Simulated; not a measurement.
# As on the Ga site in GaN: how the atoms around it move

As on the Ga site in GaN, a crystal with space group P6₃mc: charge state −1, in a supercell of 72 atoms whose total spin moment was set to 1 μB. The atoms were relaxed with r²SCAN.

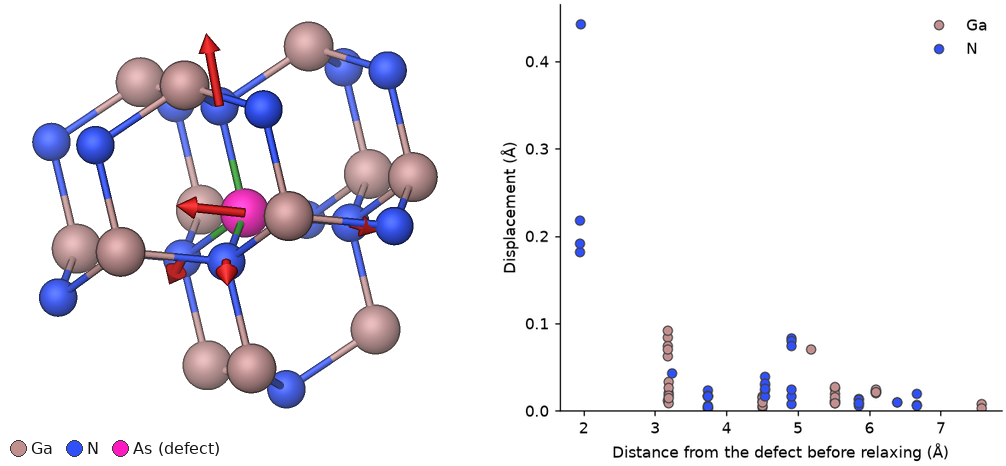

Left: the surroundings of the defect before relaxing, with arrows 3 times as long as the displacements. Right: how far each other atom moves.

The nearest neighbours of the As atom are four N. Their distance from it grows from 1.95 to 2.23 Å on average. They don't all do so alike: afterwards they lie between 2.04 and 2.54 Å away. As itself leaves the site's centre by 0.42 Å. The largest displacement of another atom is 0.44 Å; beyond 4.8 Å, half the shortest distance between a defect and its periodic image, no atom moves by more than 0.09 Å.

Cost of the run (relaxation of atoms, r2SCAN, spin-polarised, Ga35AsN36, 72 atoms, charge -1, k-mesh 1×1×1, cutoff 500 eV): 19 min of wall time on 4 threads of Arm Neoverse V1, shared host.
